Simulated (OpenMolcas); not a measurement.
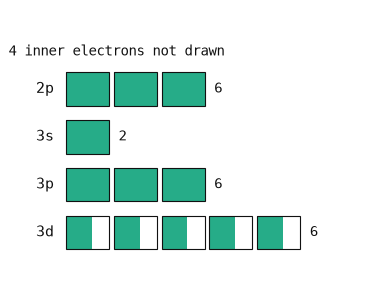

Fig. 1: The outer shells of the leading configuration of the lowest level: a box for each of the 2l + 1 orbitals, shaded by the share of the shell that is filled, with the electron count at the right.

# Multiconfigurational calculation: Co³⁺ (part 1 of 2)

- system: Co³⁺, among 4 point charges of −2.5 e at 1.75 Å, tetrahedron (Td), whose field is part of the energies.
- method: state-averaged CASSCF, active space 6 electrons in the shell 3d, basis ANO-RCC-VDZP, DKH2 scalar Hamiltonian, spin-orbit coupling by RASSI with atomic mean-field integrals (OpenMolcas)

**Input file**
```
&GATEWAY
Coord
1

Co 0.0 0.0 0.0
Basis=ANO-RCC-VDZP
Group=NoSym
NoMove
AngMom=0.0 0.0 0.0
AMFI
XField
4 Angstrom 0
1.010363 1.010363 1.010363 -2.500000
1.010363 -1.010363 -1.010363 -2.500000
-1.010363 1.010363 -1.010363 -2.500000
-1.010363 -1.010363 1.010363 -2.500000
&SEWARD
&RASSCF
FileOrb=start.orb
Symmetry=1
Spin=5
nActEl=6 0 0
Inactive=9
Ras2=5
CIRoot=5 5 1
SDav=5
CIMx=300
Iter=120 100
PrWF=0.3
OrbListing=Nothing
MaxOrb=0
>>> COPY $Project.JobIph JOB001
&RASSCF
FileOrb=start.orb
Symmetry=1
Spin=3
nActEl=6 0 0
Inactive=9
Ras2=5
CIRoot=45 45 1
SDav=45
CIMx=300
Iter=120 100
PrWF=0.3
OrbListing=Nothing
MaxOrb=0
>>> COPY $Project.JobIph JOB002
&RASSCF
FileOrb=start.orb
Symmetry=1
Spin=1
nActEl=6 0 0
Inactive=9
Ras2=5
CIRoot=50 50 1
SDav=50
CIMx=300
Iter=120 100
PrWF=0.3
OrbListing=Nothing
MaxOrb=0
>>> COPY $Project.JobIph JOB003
&RASSI
NrOfJobIphs=3 5 45 50
1 2 3 4 5
1 2 3 4 5 6 7 8 9 10 11 12 13 14 15 16 17 18 19 20 21 22 23 24 25 26 27
28 29 30 31 32 33 34 35 36 37 38 39 40 41 42 43 44 45
1 2 3 4 5 6 7 8 9 10 11 12 13 14 15 16 17 18 19 20 21 22 23 24 25 26 27
28 29 30 31 32 33 34 35 36 37 38 39 40 41 42 43 44 45 46 47 48 49 50
IphNames
JOB001
JOB002
JOB003
EJob
SpinOrbit
DIPRint=1.0
SOCoupling=1000.0
Subsets=2
Property=9
'ANGMOM' 1 'ANGMOM' 2 'ANGMOM' 3 'MLTPL  1' 1 'MLTPL  1' 2 'MLTPL  1' 3
'AMFI' 1 'AMFI' 2 'AMFI' 3
SOProperty=3
'ANGMOM' 1 'ANGMOM' 2 'ANGMOM' 3
```

The file start.orb holds starting orbitals from an earlier step. A driver script formed the levels outside the program, from RASSI's spin-orbit matrix and the active-space energies, averaged over the components of each term or state.

Hardware: 1 thread of Arm Neoverse V1, 24 GiB of memory available, shared host.

Command:
```bash
OMP_NUM_THREADS=1 MOLCAS_MEM=1689 MOLCAS_PROJECT=a pymolcas a.inp > a.log  # once for each step of the input, in one work folder
```

**Output (extracts)**
```
--- SEWARD ---
Basis set label: CO.ANO-RCC...5S4P2D1F.

      Electronic valence basis set:
      ------------------
      Associated Effective Charge  27.000000 au
      Associated Actual Charge     27.000000 au
      Nuclear Model: Point charge

      Shell  nPrim  nBasis  Cartesian Spherical Contaminant
         s      21       5        X
         p      15       4        X
         d      10       2                 X
         f       6       1                 X
                  Relativistic Douglas-Kroll-Hess integrals:
                    - DKH order of Hamiltonian: 2
                    - DKH order of Properties : 0
                  Atomic mean-field integrals
--- RASSCF ---
Wave function specifications:
      -----------------------------

      Number of closed shell electrons          18
      Number of electrons in active shells       6
      Max number of holes in RAS1 space          0
      Max nr of electrons in RAS3 space          0
      Number of inactive orbitals                9
      Number of active orbitals                  5
      Number of secondary orbitals              20
      Spin quantum number                      2.0
      State symmetry                             1
Orbital specifications:
      -----------------------

      Symmetry species                           1
                                                 a
      Frozen orbitals                            0
      Inactive orbitals                          9
      Active orbitals                            5
      RAS1 orbitals                              0
      RAS2 orbitals                              5
      RAS3 orbitals                              0
      Secondary orbitals                        20
      Deleted orbitals                           0
      Number of basis functions                 34
      Number of CSFs                             5
      Number of root(s) required                 5
      Iter CI   SX   CI       RASSCF       Energy    max ROT     max BLB   max BLB  Level Ln srch  Step   QN
          iter iter root      energy       change     param      element    value   shift minimum  type update
 Nr of preliminary CI iterations:   1
      Total energies have been shifted. Add                -1000.00 au
        1   1    7    0  -398.60172599    0.00E+00  -1.51E-01*  11  24 1  4.76E-01*  0.36   0.00    SX    NO
        2   1    7    0  -398.90135058   -3.00E-01* -3.36E-02    9  22 1  2.89E-01*  0.77   0.00    SX    NO
        3   1    7    0  -398.93205437   -3.07E-02* -1.39E-02    7  20 1 -4.63E-02*  0.63   0.00    SX    NO
        4   1    6    0  -398.93492632   -2.87E-03*  5.06E-03    9  22 1  2.60E-02*  0.68   0.00    SX    NO
        5   1    6    0  -398.93532889   -4.03E-04* -1.67E-03    9  22 1 -7.03E-03*  0.66   0.85    QN   YES
        6   1    6    0  -398.93539108   -6.22E-05* -1.42E-03   13  18 1  1.44E-03*  0.66   1.38    QN   YES
        7   1    5    0  -398.93539978   -8.69E-06* -1.76E-04   10  23 1 -2.72E-04*  0.66   1.08    QN   YES
        8   1    5    0  -398.93539997   -1.95E-07* -4.13E-05   13  26 1 -9.68E-05   0.66   1.23    QN   YES
        9   1    4    0  -398.93539999   -1.48E-08* -5.87E-06   14  27 1  1.19E-05   0.66   1.12    QN   YES
       10   1    3    0  -398.93539999   -5.45E-10   1.69E-06   14  27 1  4.07E-06   0.66   1.17    QN   YES
      Convergence after 10 iterations
       11   1    3    0  -398.93539999   -2.68E-11   1.69E-06    9  22 1  8.88E-07   0.66   1.17    QN   YES
      Natural orbitals and occupation numbers for root  1
      sym 1:   1.000000   1.000000   2.000000   1.000000   1.000000
      Natural orbitals and occupation numbers for root  2
      sym 1:   1.000000   1.000000   1.000000   1.000000   2.000000
      Natural orbitals and occupation numbers for root  3
      sym 1:   2.000000   1.000000   1.000000   1.000000   1.000000
::    RASSCF root number  1 Total energy:  -1398.94292303
::    RASSCF root number  2 Total energy:  -1398.94292303
::    RASSCF root number  3 Total energy:  -1398.93038463
::    RASSCF root number  4 Total energy:  -1398.93038463
::    RASSCF root number  5 Total energy:  -1398.93038463
--- RASSCF ---
Wave function specifications:
      -----------------------------

      Number of closed shell electrons          18
      Number of electrons in active shells       6
      Max number of holes in RAS1 space          0
      Max nr of electrons in RAS3 space          0
      Number of inactive orbitals                9
      Number of active orbitals                  5
      Number of secondary orbitals              20
      Spin quantum number                      1.0
      State symmetry                             1
Orbital specifications:
      -----------------------

      Symmetry species                           1
                                                 a
      Frozen orbitals                            0
      Inactive orbitals                          9
      Active orbitals                            5
      RAS1 orbitals                              0
      RAS2 orbitals                              5
      RAS3 orbitals                              0
      Secondary orbitals                        20
      Deleted orbitals                           0
      Number of basis functions                 34
      Number of CSFs                            45
      Number of root(s) required                45
      Iter CI   SX   CI       RASSCF       Energy    max ROT     max BLB   max BLB  Level Ln srch  Step   QN
          iter iter root      energy       change     param      element    value   shift minimum  type update
 Nr of preliminary CI iterations:   1
      Total energies have been shifted. Add                -1000.00 au
        1   1    6    0  -398.75780027    0.00E+00   7.81E-03   13  26 1 -2.13E-02*  0.66   0.00    SX    NO
        2   1    6    0  -398.75860146   -8.01E-04* -1.30E-03    7  20 1 -1.66E-02*  0.64   0.00    SX    NO
        3   1    6    0  -398.75868707   -8.56E-05*  8.86E-04   13  26 1 -2.34E-03*  0.65   0.00    SX    NO
        4   1    6    0  -398.75869754   -1.05E-05*  1.95E-04    7  20 1 -1.82E-03*  0.65   0.00    SX    NO
        5   1    5    0  -398.75869899   -1.44E-06*  1.49E-04   13  26 1 -2.87E-04*  0.65   0.90    QN   YES
        6   1    4    0  -398.75869924   -2.49E-07*  9.03E-05   13  18 1  8.54E-05   0.65   1.40    QN   YES
        7   1    4    0  -398.75869927   -3.01E-08*  9.59E-06   12  25 1  1.84E-05   0.65   1.06    QN   YES
        8   1    3    0  -398.75869927   -8.61E-10  -3.33E-06   12  25 1  6.90E-06   0.65   1.38    QN   YES
      Convergence after  8 iterations
        9   1    3    0  -398.75869927   -9.39E-11  -3.33E-06   12  25 1  4.06E-07   0.65   1.38    QN   YES
      Natural orbitals and occupation numbers for root  1
      sym 1:   1.005363   0.492758   1.834758   1.004958   1.662163
      Natural orbitals and occupation numbers for root  2
      sym 1:   1.007871   0.489919   1.673403   1.002522   1.826284
      Natural orbitals and occupation numbers for root  3
      sym 1:   0.490117   1.008031   1.672533   1.002368   1.826951
::    RASSCF root number  1 Total energy:  -1398.83017640
::    RASSCF root number  2 Total energy:  -1398.83017640
::    RASSCF root number  3 Total energy:  -1398.83017640
::    RASSCF root number  4 Total energy:  -1398.82537709
::    RASSCF root number  5 Total energy:  -1398.82537709
::    RASSCF root number  6 Total energy:  -1398.81928274
::    RASSCF root number  7 Total energy:  -1398.81928274
::    RASSCF root number  8 Total energy:  -1398.81928274
::    RASSCF root number  9 Total energy:  -1398.81797562
::    RASSCF root number 10 Total energy:  -1398.81797562
::    RASSCF root number 11 Total energy:  -1398.81797562
::    RASSCF root number 12 Total energy:  -1398.80911578
::    RASSCF root number 13 Total energy:  -1398.80911578
::    RASSCF root number 14 Total energy:  -1398.80911578
::    RASSCF root number 15 Total energy:  -1398.80697320
::    RASSCF root number 16 Total energy:  -1398.80272326
::    RASSCF root number 17 Total energy:  -1398.80272326
::    RASSCF root number 18 Total energy:  -1398.80272326
::    RASSCF root number 19 Total energy:  -1398.79631820
::    RASSCF root number 20 Total energy:  -1398.79395183
::    RASSCF root number 21 Total energy:  -1398.79395183
::    RASSCF root number 22 Total energy:  -1398.79395183
::    RASSCF root number 23 Total energy:  -1398.79111715
::    RASSCF root number 24 Total energy:  -1398.79111715
::    RASSCF root number 25 Total energy:  -1398.79043057
::    RASSCF root number 26 Total energy:  -1398.79043057
::    RASSCF root number 27 Total energy:  -1398.79043057
::    RASSCF root number 28 Total energy:  -1398.78299251
::    RASSCF root number 29 Total energy:  -1398.78299251
::    RASSCF root number 30 Total energy:  -1398.78299251
--- RASSCF ---
Wave function specifications:
      -----------------------------

      Number of closed shell electrons          18
      Number of electrons in active shells       6
      Max number of holes in RAS1 space          0
      Max nr of electrons in RAS3 space          0
      Number of inactive orbitals                9
      Number of active orbitals                  5
      Number of secondary orbitals              20
      Spin quantum number                      0.0
      State symmetry                             1
Orbital specifications:
      -----------------------

      Symmetry species                           1
                                                 a
      Frozen orbitals                            0
      Inactive orbitals                          9
      Active orbitals                            5
      RAS1 orbitals                              0
      RAS2 orbitals                              5
      RAS3 orbitals                              0
      Secondary orbitals                        20
      Deleted orbitals                           0
      Number of basis functions                 34
      Number of CSFs                            50
      Number of root(s) required                50
      Iter CI   SX   CI       RASSCF       Energy    max ROT     max BLB   max BLB  Level Ln srch  Step   QN
          iter iter root      energy       change     param      element    value   shift minimum  type update
 Nr of preliminary CI iterations:   1
      Total energies have been shifted. Add                -1000.00 au
        1   1    6    0  -398.67079806    0.00E+00  -2.99E-03   14  27 1 -7.99E-03*  0.65   0.00    SX    NO
        2   1    5    0  -398.67099707   -1.99E-04* -6.59E-04    9  21 1 -8.36E-03*  0.64   0.00    SX    NO
        3   1    5    0  -398.67101904   -2.20E-05*  3.44E-04   13  26 1 -9.05E-04*  0.64   0.00    SX    NO
        4   1    5    0  -398.67102184   -2.80E-06*  8.04E-05    9  21 1 -9.47E-04*  0.64   0.00    SX    NO
        5   1    5    0  -398.67102225   -4.07E-07*  6.10E-05    9  21 1  1.34E-04*  0.64   0.89    QN   YES
        6   1    4    0  -398.67102232   -7.37E-08*  4.01E-05   13  18 1  3.69E-05   0.64   1.42    QN   YES
        7   1    4    0  -398.67102233   -9.96E-09   3.87E-06   14  27 1  7.58E-06   0.64   1.06    QN   YES
      Convergence after  7 iterations
        8   1    4    0  -398.67102234   -2.45E-10   3.87E-06   14  27 1  2.70E-06   0.64   1.06    QN   YES
      Natural orbitals and occupation numbers for root  1
      sym 1:   0.748345   1.645858   1.732410   1.143241   0.730146
      Natural orbitals and occupation numbers for root  2
      sym 1:   0.999477   1.732410   1.645858   0.604580   1.017675
      Natural orbitals and occupation numbers for root  3
      sym 1:   1.733885   0.432426   1.824019   1.192117   0.817554
::    RASSCF root number  1 Total energy:  -1398.77269348
::    RASSCF root number  2 Total energy:  -1398.77269348
::    RASSCF root number  3 Total energy:  -1398.77215861
::    RASSCF root number  4 Total energy:  -1398.77215861
::    RASSCF root number  5 Total energy:  -1398.77215861
::    RASSCF root number  6 Total energy:  -1398.76734370
::    RASSCF root number  7 Total energy:  -1398.76350719
::    RASSCF root number  8 Total energy:  -1398.76350719
::    RASSCF root number  9 Total energy:  -1398.76350719
::    RASSCF root number 10 Total energy:  -1398.76259451
::    RASSCF root number 11 Total energy:  -1398.76182967
::    RASSCF root number 12 Total energy:  -1398.76182967
::    RASSCF root number 13 Total energy:  -1398.76182967
::    RASSCF root number 14 Total energy:  -1398.75614163
::    RASSCF root number 15 Total energy:  -1398.75614163
::    RASSCF root number 16 Total energy:  -1398.75614163
::    RASSCF root number 17 Total energy:  -1398.75087385
::    RASSCF root number 18 Total energy:  -1398.75087385
::    RASSCF root number 19 Total energy:  -1398.74319315
::    RASSCF root number 20 Total energy:  -1398.74319315
::    RASSCF root number 21 Total energy:  -1398.74319315
::    RASSCF root number 22 Total energy:  -1398.74028683
::    RASSCF root number 23 Total energy:  -1398.71854587
::    RASSCF root number 24 Total energy:  -1398.71587865
::    RASSCF root number 25 Total energy:  -1398.71587865
::    RASSCF root number 26 Total energy:  -1398.70310073
::    RASSCF root number 27 Total energy:  -1398.70310073
::    RASSCF root number 28 Total energy:  -1398.70310073
::    RASSCF root number 29 Total energy:  -1398.67328739
::    RASSCF root number 30 Total energy:  -1398.67328739
```

(Continued in part 2.) Outcome of the run: converged.

The OpenMolcas run behind this took 24 s of wall time on one thread of Arm Neoverse V1. The machine was shared with other jobs.
